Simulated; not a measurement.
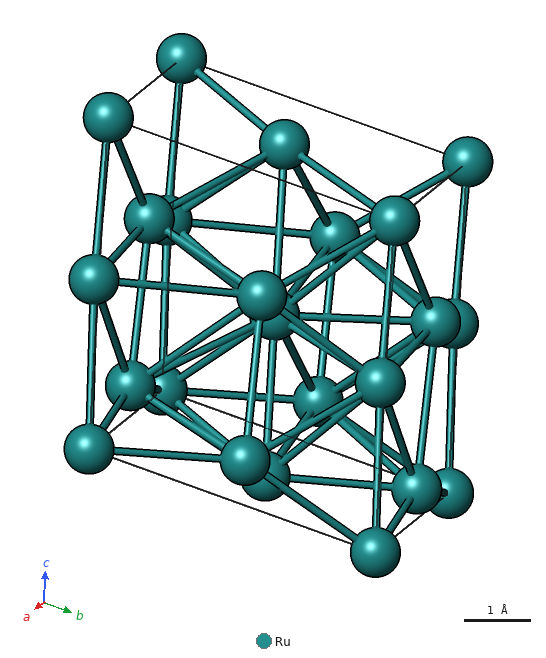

A ball-and-stick rendering, viewed slightly off an axis. One unit cell is framed, with atoms on its boundary repeated.

Characterise what is shown.

The element is ruthenium. The space group is P1: only translations remain. It is a distorted form of a primitive hexagonal structure, space group P6_3/mmc (No. 194) within 0.45 Å: hexagonal close-packed (Mg type). The cell holds eight atoms.

It derives from a structure as deposited in the Crystallography Open Database. The cell was then strained or its atoms displaced on purpose. It was set up as input for a calculation with the program.

The PBE single point behind this (8 atoms in its input) lasted 12 s of wall time on one thread of Arm Neoverse V1, with a peak memory of 0.24 GiB. The host was shared, and the program was a development build.
